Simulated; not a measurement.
# Geometry relaxation of Ti12Pt (part 1 of 4)

Ti12Pt (slab, 13 atoms in the cell), computed with DFT PBE, scalar-relativistic, plane waves, PAW, spin-polarised.

The structure derives from a Materials Project entry. The input holds or restrains some coordinates. Forces given for the steps count only the free coordinates. It belongs to a series of runs on one base structure; here: Pt at a bridge Ti-Ti site, atoms relaxed. Figures and captions count atoms from 1; the log counts them from 0 in places.

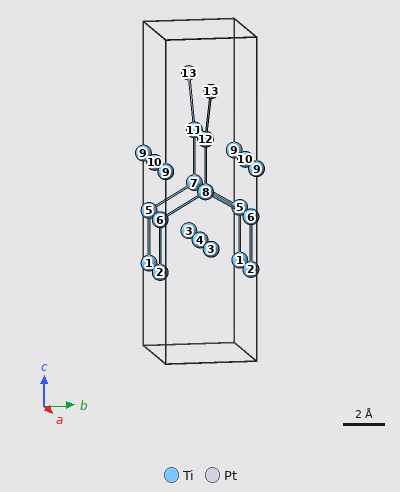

**Figure 1.** The structure as given in the input (ball-and-stick view of the cell of the calculation, with the vacuum cut short, seen slightly off an axis; atoms are numbered from 1 in the order of the input). An atom can appear more than once, as a periodic image.

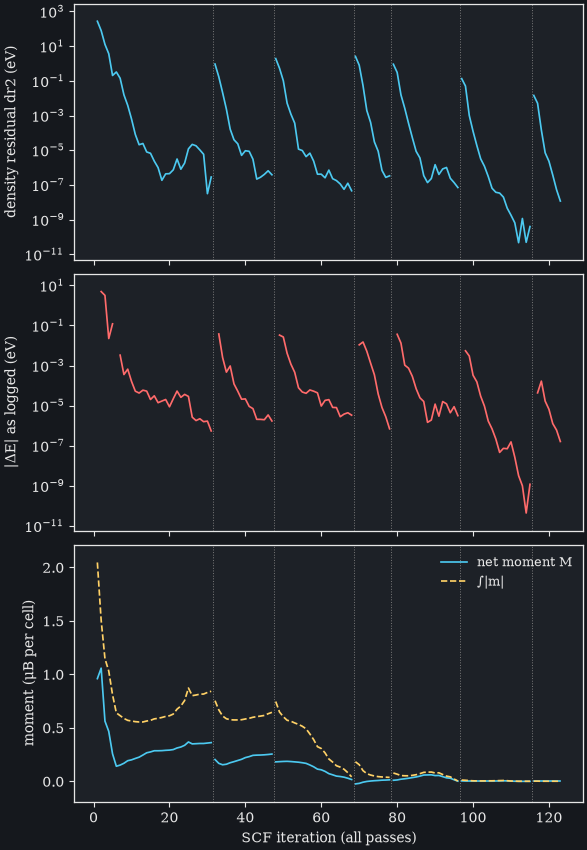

**Figure 2.** Convergence of the self-consistent field: density residual dr2, size of the energy change and magnetic moment against the SCF iteration. The dotted lines part the SCF passes of the relaxation: geometry steps, rejected trials and re-solves on a re-selected basis. The 7 passes take 8 to 31 iterations each, 123 in all. The net moment goes from 1.0 to 0.0 μB per cell, and ∫|m| falls to zero.

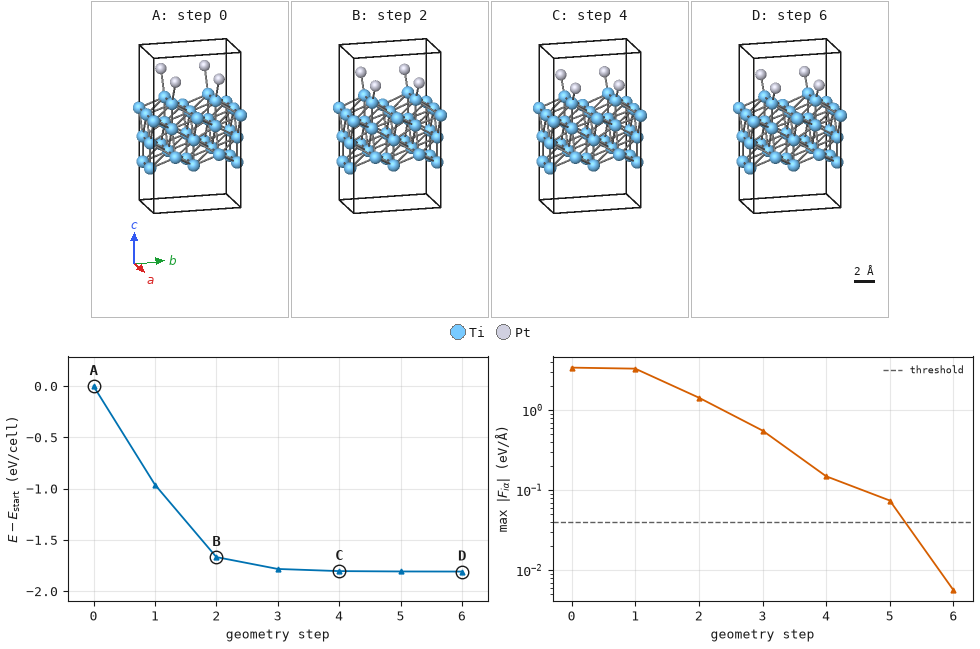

**Figure 3.** Frames of the restrained relaxation (ball-and-stick view of the 1 × 2 repeat of the cell, with the vacuum cut short, seen slightly off an axis) above the curves, on which the letters mark them (the first geometry is step 0 here and step 1 in the log).

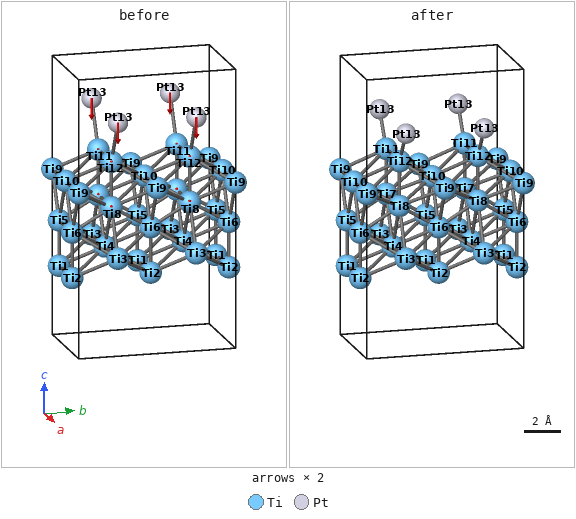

**Figure 4.** Before (left) and after (right) the restrained relaxation, at one scale (ball-and-stick view of the 1 × 2 repeat of the cell, with the vacuum cut short, seen slightly off an axis). The red arrows give the displacements, magnified 2 times. The atom that moves furthest is Pt13 (0.63 Å). Largest moves by element: Pt 0.63 Å, Ti 0.07 Å. The lattice vectors keep their values. Distances before and after: Ti11–Pt13 2.977 → 2.394 Å, Ti3–Ti7 2.992 → 3.055 Å, Ti4–Ti7 2.992 → 3.052 Å, Ti7–Ti10 2.992 → 2.943 Å. Among the angles that change: Ti11–Pt13–Ti12 56.7° → 71.0°. Over 6 geometry steps the energy falls by 1.807 eV per cell of the calculation. The largest force component goes from 3.4 to 0.0057 eV/Å. (Atoms are counted from 1 in the order of the input.)

These pictures come from the run below.

Input:
```yaml
crystal:
  lattice:
    - [5.65248854, 0.0, 0.0]
    - [0.0, 4.56737483, 0.0]
    - [0.0, 0.0, 27.2124377171]
  atoms:
    - { symbol: Ti, position: [0.25, 0.99999999, 0.3307311198] }
    - { symbol: Ti, position: [0.75, 0.99999999, 0.3307311198] }
    - { symbol: Ti, position: [0.0, 0.5, 0.3791827748] }
    - { symbol: Ti, position: [0.5, 0.5, 0.3791827748] }
    - { symbol: Ti, position: [0.25, 0.0, 0.4276344207] }
    - { symbol: Ti, position: [0.75, 0.0, 0.4276344207] }
    - { symbol: Ti, position: [0.25, 0.49999999, 0.4760860756] }
    - { symbol: Ti, position: [0.75, 0.49999999, 0.4760860756] }
    - { symbol: Ti, position: [0.0, 0.0, 0.5245377215] }
    - { symbol: Ti, position: [0.5, 0.0, 0.5245377215] }
    - { symbol: Ti, position: [0.25, 0.5, 0.5729893764] }
    - { symbol: Ti, position: [0.75, 0.5, 0.5729893764] }
    - { symbol: Pt, position: [0.0, 0.5, 0.6692688802], spin: 2.0 }
basis:
  ecutwfc: 420.0
  fft_grid_basis: typed
kpoints:
  mp_grid: { grid: [5, 6, 1] }
hamiltonian:
  xc: pbe
  pseudopotentials: { kind: paw }
scf:
  occupations: { method: gaussian, width: 0.1 }
output:
  forces: true
  eigenvalues: true
  populations: true
efield:
  axis: 3
  dipole_correction: true
  ramp_width: 0.04
magnetization:
  spin_polarized: true
relax:
  adjacent_minimum: "off"
  f_tol: 0.04
  max_steps: 40
  constraints: [{ sites: [0, 1, 2, 3, 4, 5] }]
```

Run as:
```bash
dft run input.yaml --threads 4 --pin off --max-ram 8847MiB --backend cpu --events-out ev --progress --plain --runs-dir out
```

Log:
```
Engine: dft, x86_64-unknown-linux-gnu
Pseudopotentials: kind: paw
Pseudopotential: Ti, paw, valence charge 12, recommended cutoff 420 eV (normal), Ti.paw
Pseudopotential: Pt, paw, valence charge 18, recommended cutoff 420 eV (normal), Pt.paw
Functional definition: PBE
  parameter kappa = 0.804
  parameter beta = 0.06672455060314922
  exchange = pbe_x(kappa = kappa, mu = beta*pi^2/3)
  correlation = pbe_c(beta = beta)
Crystal: 13 atoms, lattice volume = 702.544 Å³
Basis set: ecut = 420 eV, 13783 PW (Γ), exchange–correlation on 80×64×384 points (8 copies of the dense FFT grid, shifted against one another)
Bands: 99, of which v1, the nominal top of the filled ones, is band 81 counted from 1 (80 counted from 0)
Symmetry: 4 space group operations
k-points: 12 of 30
Non-local potential: Ti, projectors of the file, l = 0: 3, l = 1: 2, l = 2: 3, l = 3: 1
Non-local potential: Pt, projectors of the file, l = 0: 3, l = 1: 2, l = 2: 2, l = 3: 1
PAW form: soft (Blöchl's): semilocal exchange-correlation on the pseudo side does not see the compensation charge
PAW one-centre angular grid: Ti, 590 points (default); XC on 64 Gauss nodes
PAW one-centre angular grid: Pt, 590 points (default); XC on 64 Gauss nodes
Initial density: superposition of atomic densities (neutral atoms: chi_scale 0, normalization atom)
Starting moments: Σ|m| = 2 μB on 1 of 13 sites
Initial wavefunctions: pseudopotential atomic-orbital guess
Functional: x = pbe(κ = 0.804, μ = 0.2195149727645171), c = pbe(β = 0.06672455060314922)
```

Run time: the PBE relaxation behind this (13 atoms in its input) took 19 min of wall time on 4 threads of Intel Xeon Platinum 8259CL (Skylake/Cascade Lake), with a peak memory of 2.5 GiB. The host was shared, so the time is rough. The program was a development build.
